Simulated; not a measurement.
# SiH₃Br (singlet): wave-function methods side by side at distance Br1–H2 along a hydrogen transfer = 2.182 Å, cc-pVDZ

Aim: climb from Hartree-Fock through coupled cluster and multireference methods for SiH₃Br (singlet) at one geometry and basis, and see what each rung misses.

Computed with an electronic-structure code, Gaussian basis. Level: cc-pVDZ, core rule «outside noble gas», up to 19 orbitals frozen.

To be run: UHF; CCSD(T) on RHF; CCSD(T) on UHF; BCCD(T) on RHF; CISD; CCSDT(Q) on RHF; CCSDT(Q) on UHF; CASSCF and MRCISD+Q, 2 electrons in 2 orbitals; CASSCF and NEVPT2, 2 electrons in 2 orbitals; CASSCF and NEVPT2, 14 electrons in 11 orbitals.

6 further runs of the same task are left out: 6 that didn't finish.

## Step 1: The geometry

The geometry derives from fragments relaxed apart (PBE0/def2-TZVP) and kept rigid, so it is no stationary point. A hydrogen atom is moved between rigid fragments. No spin-orbit coupling is included. The filled d shell of Br may be among the frozen orbitals whatever the setting's name suggests; the logs give the count.

5 atoms, charge 0, spin multiplicity 1.

Atoms are counted from 1 here; the program's logs count them from 0.

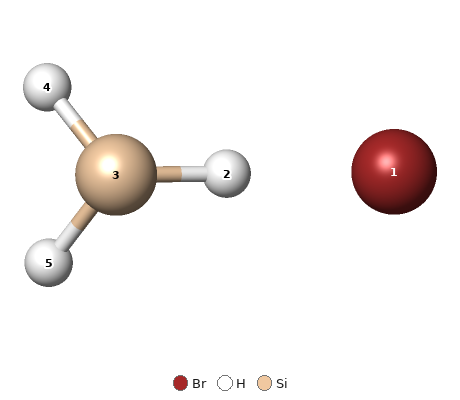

The structure; bromine red, hydrogen white, silicon light orange; atoms are numbered from 1 in the order of the file.

In the tables R marks a restricted determinant and U an unrestricted one; 'valence' is the active space of 14 electrons in 11 orbitals; 'pair' is the active space of 2 electrons in 2 orbitals; energies count from the table's Hartree-Fock row.

## Step 2: UHF

The input, in.yaml:

```yaml
crystal:
  periodic: [false, false, false]
  atoms:
    - {symbol: Br, position_ang: [-1.013037, 0.015876, 0.000000]}
    - {symbol: H, position_ang: [1.168963, 0.015876, 0.000000]}
    - {symbol: Si, position_ang: [2.608963, 0.015876, 0.000000]}
    - {symbol: H, position_ang: [3.221143, -0.858408, 1.090012]}
    - {symbol: H, position_ang: [3.221143, -0.858408, -1.090012]}
basis:
  gaussian: {orbitals: cc-pVDZ}
magnetization: {spin_polarized: true, initial_magnetization: 0}
hamiltonian: {xc: hf}
output: {orbitals: {seedname: orbitals}}
```

Started as:

```
$ dft run in.yaml --threads 1 --pin off --events-out ev --progress --plain --max-ram 2393MiB
```

What it wrote:

```text
Functional definition: HF
  name "HF"
  cite "Fock, Z. Phys. 61, 126 (1930) doi:10.1007/BF01340294"
  parent pbe
  exchange = exact_x
  correlation = 0
627 factors; integrals over basis functions are off by at most 1.3e-3 eV
mean field evaluation 1: about -77901.6124 eV, gradient 1.4e1 eV
mean field evaluation 2: about -77901.6137 eV, gradient 1.4e1 eV
mean field evaluation 4: about -77903.7685 eV, gradient 1.4e0 eV
mean field evaluation 8: about -77903.8118 eV, gradient 4.9e-3 eV
mean field evaluation 16: about -77905.5396 eV, gradient 1.5e-1 eV
mean field evaluation 32: about -77905.5406 eV, gradient 8.3e-4 eV
mean field evaluation 64: about -77905.3509 eV, gradient 4.8e-1 eV
mean field evaluation 96: about -77905.5184 eV, gradient 2.3e-1 eV
mean field evaluation 128: about -77902.5516 eV, gradient 1.3e1 eV
mean field -77905.54060607 eV, -2862.9758110011 hartree, gradient 1.4e-5 eV, S^2 0.973500; 5 other end points of the search recorded, 0 dependent functions left out
reference -77905.54060607 eV, -2862.9758110011 hartree; 26, 26 occupied and 34, 34 virtual orbitals, 627 factors
Total energy: -77905.54060607 eV, -2862.9758110011 hartree
```

It took 3.6 s on 1 thread of AMD EPYC 7R43, shared host.

From the report: ⟨S²⟩ of the determinant 0.973 (pure singlet: 0.00). The determinant is far from a pure spin state, so its energy mixes those of several spin states (harmless only where they are near-degenerate, as at dissociation).

The unrestricted solution breaks the spin symmetry, so the restricted determinant is unstable here.

## Step 3: CCSD(T) on RHF

Edit in.yaml of step 2 so:

```diff
@@ -10,4 +10,3 @@
   gaussian: {orbitals: cc-pVDZ}
-magnetization: {spin_polarized: true, initial_magnetization: 0}
-hamiltonian: {xc: hf}
-output: {orbitals: {seedname: orbitals}}
+magnetization: {spin_polarized: false}
+correlation: {method: ccsd_t, electrons: outside_noble_gas}
```

Same command.

What it wrote, cut to the lines that bear on the results:

```text
Functional definition: HF
  name "HF"
  cite "Fock, Z. Phys. 61, 126 (1930) doi:10.1007/BF01340294"
  parent pbe
[...]
627 factors; integrals over basis functions are off by at most 1.3e-3 eV
[...]
mean field -77903.81184099 eV, -2862.9122800562 hartree, gradient 7.7e-7 eV, S^2 0.000000; 0 other end points of the search recorded, 0 dependent functions left out; unrestricted orbitals would lower it
[...]
unrestricted determinant -77905.54060607 eV, -2862.9758110009 hartree, S^2 0.9735
19 core orbitals not correlated: weight in the atoms' cores, before any rotation towards them, 1.000 or more for the frozen orbitals, at most 0.000 for the correlated occupied ones
reference -77903.81184099 eV, -2862.9122800562 hartree; 7, 7 occupied and 34, 34 virtual orbitals, 627 factors
second order -6.53016547 eV of doubles, -0.00000000 eV of singles
cycle   1  -7.09598484 eV  change   -6.4e-1 eV  update   1.8e-1
[...]
cycle  17  -7.78716399 eV  change    3.0e-6 eV  update   4.1e-6
perturbative correction -0.58925560 eV, -0.0216547440 hartree
WARN: these amplitudes may be one of several solutions (largest doubles amplitude 0.41, level shift 0.28 eV)
Total energy: -77912.18826059 eV, -2863.2201077986 hartree
```

Wall time 2.5 s (1 thread of AMD EPYC 7R43, shared host).

From the report: correlation -8.3764 eV; T1 0.072; largest double amplitude 0.41. The report flags that the cluster equations may have other roots.

## Step 4: CCSD(T) on UHF

Edit in.yaml of step 3 so:

```diff
@@ -10,3 +10,3 @@
   gaussian: {orbitals: cc-pVDZ}
-magnetization: {spin_polarized: false}
+magnetization: {spin_polarized: true, initial_magnetization: 0}
 correlation: {method: ccsd_t, electrons: outside_noble_gas}
```

The command is unchanged.

What it wrote, cut to the lines that bear on the results:

```text
Functional definition: HF
  name "HF"
  cite "Fock, Z. Phys. 61, 126 (1930) doi:10.1007/BF01340294"
  parent pbe
[...]
627 factors; integrals over basis functions are off by at most 1.3e-3 eV
[...]
mean field -77905.54060607 eV, -2862.9758110011 hartree, gradient 2.0e-6 eV, S^2 0.973500; 17 other end points of the search recorded, 0 dependent functions left out
determinant -77905.54060607 eV, -2862.9758110011 hartree, with singles and doubles -77911.93275926 eV, -2863.2107182980 hartree
determinant -77905.09801666 eV, -2862.9595461402 hartree, with singles and doubles -77911.45349024 eV, -2863.1931054865 hartree
determinant -77905.09242906 eV, -2862.9593407997 hartree, with singles and doubles -77911.44431740 eV, -2863.1927683907 hartree
determinant -77902.82127878 eV, -2862.8758775663 hartree, with singles and doubles -77910.28009708 eV, -2863.1499840831 hartree
determinant -77905.54060607 eV, -2862.9758110011 hartree, with singles and doubles -77911.93837041 eV, -2863.2109245042 hartree
determinant -77905.09801666 eV, -2862.9595461402 hartree, with singles and doubles -77911.45439283 eV, -2863.1931386561 hartree
determinant -77905.09242906 eV, -2862.9593407997 hartree, with singles and doubles -77911.44435946 eV, -2863.1927699363 hartree
determinant -77903.81184099 eV, -2862.9122800562 hartree, with singles and doubles -77911.58751922 eV, -2863.1980309607 hartree
19 core orbitals not correlated: weight in the atoms' cores, before any rotation towards them, 1.000 or more for the frozen orbitals, at most 0.000 for the correlated occupied ones
reference -77905.54060607 eV, -2862.9758110011 hartree; 7, 7 occupied and 34, 34 virtual orbitals, 627 factors
second order -5.27795295 eV of doubles, -0.00000000 eV of singles
cycle   1  -6.39776548 eV  change   -1.1e-6 eV  update   2.9e-6
perturbative correction -0.10994959 eV, -0.0040405729 hartree
Total energy: -77912.04832114 eV, -2863.2149651187 hartree
```

It took 19 s on 1 thread of AMD EPYC 7R43, shared host.

From the report: ⟨S²⟩ of the determinant 0.973 (pure singlet: 0.00); correlation -6.5077 eV; T1 0.021; largest double amplitude 0.04. The determinant is far from a pure spin state, so its energy mixes those of several spin states (harmless only where they are near-degenerate, as at dissociation).

## Step 5: BCCD(T) on RHF

Edit in.yaml of step 4 so:

```diff
@@ -10,3 +10,3 @@
   gaussian: {orbitals: cc-pVDZ}
-magnetization: {spin_polarized: true, initial_magnetization: 0}
-correlation: {method: ccsd_t, electrons: outside_noble_gas}
+magnetization: {spin_polarized: false}
+correlation: {method: bccd_t, electrons: outside_noble_gas}
```

Same command.

What it wrote, cut to the lines that bear on the results:

```text
Functional definition: HF
  name "HF"
  cite "Fock, Z. Phys. 61, 126 (1930) doi:10.1007/BF01340294"
  parent pbe
[...]
627 factors; integrals over basis functions are off by at most 1.3e-3 eV
[...]
mean field -77903.81184099 eV, -2862.9122800562 hartree, gradient 7.7e-7 eV, S^2 0.000000; 0 other end points of the search recorded, 0 dependent functions left out; unrestricted orbitals would lower it
[...]
unrestricted determinant -77905.54060607 eV, -2862.9758110009 hartree, S^2 0.9735
19 core orbitals not correlated: weight in the atoms' cores, before any rotation towards them, 1.000 or more for the frozen orbitals, at most 0.000 for the correlated occupied ones
reference -77903.81184099 eV, -2862.9122800562 hartree; 7, 7 occupied and 34, 34 virtual orbitals, 627 factors
second order -6.53016547 eV of doubles, -0.00000000 eV of singles
cycle   1  -7.09470388 eV  change   -6.4e-1 eV  update   1.8e-1
[...]
cycle  16  -7.78412155 eV  change    4.6e-6 eV  update   9.6e-6
perturbative correction -0.46909018 eV, -0.0172387462 hartree
WARN: these amplitudes may be one of several solutions (largest doubles amplitude 0.38, level shift 0.28 eV)
Total energy: -77912.06505272 eV, -2863.2155799930 hartree
```

Run time: 2 s. Hardware: 1 thread of AMD EPYC 7R43, shared host.

From the report: correlation -8.2532 eV; largest double amplitude 0.38. The report flags that the cluster equations may have other roots.

## Step 6: CISD

Edit in.yaml of step 5 so:

```diff
@@ -10,3 +10,2 @@
   gaussian: {orbitals: cc-pVDZ}
-magnetization: {spin_polarized: false}
-correlation: {method: bccd_t, electrons: outside_noble_gas}
+correlation: {active_space: {ras: {orbitals: [7, 0, 34], electrons: 14, max_holes: 2, max_particles: 2}, fixed_orbitals: true}}
```

Launched as before.

What it wrote:

```text
Functional definition: HF
  name "HF"
  cite "Fock, Z. Phys. 61, 126 (1930) doi:10.1007/BF01340294"
  parent pbe
  exchange = exact_x
  correlation = 0
627 factors; integrals over basis functions are off by at most 1.3e-3 eV
mean field evaluation 1: about -77901.6124 eV, gradient 2.0e1 eV
mean field evaluation 2: about -77901.6137 eV, gradient 2.0e1 eV
mean field evaluation 4: about -77903.7685 eV, gradient 2.0e0 eV
mean field evaluation 8: about -77903.8118 eV, gradient 6.3e-3 eV
mean field -77903.81184099 eV, -2862.9122800562 hartree, gradient 7.7e-7 eV, S^2 0.000000; 0 other end points of the search recorded, 0 dependent functions left out
reference -77903.81184099 eV, -2862.9122800562 hartree; 26, 26 occupied and 34, 34 virtual orbitals, 627 factors
state -77910.57693592 eV, -2863.1608927091 hartree
Total energy: -77910.57693592 eV, -2863.1608927091 hartree
```

It took 1.6 s on 1 thread of AMD EPYC 7R43, shared host.

From the report: 40,855 determinants.

## Step 7: CCSDT(Q) on RHF

Edit in.yaml of step 6 so:

```diff
@@ -10,2 +10,3 @@
   gaussian: {orbitals: cc-pVDZ}
-correlation: {active_space: {ras: {orbitals: [7, 0, 34], electrons: 14, max_holes: 2, max_particles: 2}, fixed_orbitals: true}}
+magnetization: {spin_polarized: false}
+correlation: {method: ccsdt_q, electrons: outside_noble_gas}
```

The command is unchanged.

What it wrote, cut to the lines that bear on the results:

```text
Functional definition: HF
  name "HF"
  cite "Fock, Z. Phys. 61, 126 (1930) doi:10.1007/BF01340294"
  parent pbe
[...]
1137 factors; integrals over basis functions are off by at most 1.9e-7 eV
[...]
mean field -77903.81188612 eV, -2862.9122817147 hartree, gradient 8.1e-7 eV, S^2 0.000000; 0 other end points of the search recorded, 0 dependent functions left out; unrestricted orbitals would lower it
[...]
unrestricted determinant -77905.54066721 eV, -2862.9758132479 hartree, S^2 0.9735
19 core orbitals not correlated: weight in the atoms' cores, before any rotation towards them, 1.000 or more for the frozen orbitals, at most 0.000 for the correlated occupied ones
reference -77903.81188612 eV, -2862.9122817147 hartree; 7, 7 occupied and 34, 34 virtual orbitals, 1137 factors
second order -6.53021057 eV of doubles, -0.00000000 eV of singles
cycle   1  -7.09598207 eV  change   -6.4e-1 eV  update   1.9e-1
[...]
cycle  27  -8.31717736 eV  change   -3.7e-7 eV  update   4.0e-7
perturbative correction -0.07762917 eV, -0.0028528193 hartree
WARN: these amplitudes may be one of several solutions (largest doubles amplitude 0.60, level shift 0.28 eV)
Total energy: -77912.20669265 eV, -2863.2207851642 hartree
```

Wall time 16 s (1 thread of AMD EPYC 7R43, shared host); peak memory 0.3 GiB.

From the report: correlation -8.3948 eV; T1 0.087; largest double amplitude 0.60. The report flags that the cluster equations may have other roots.

[end of part 1 of 2]
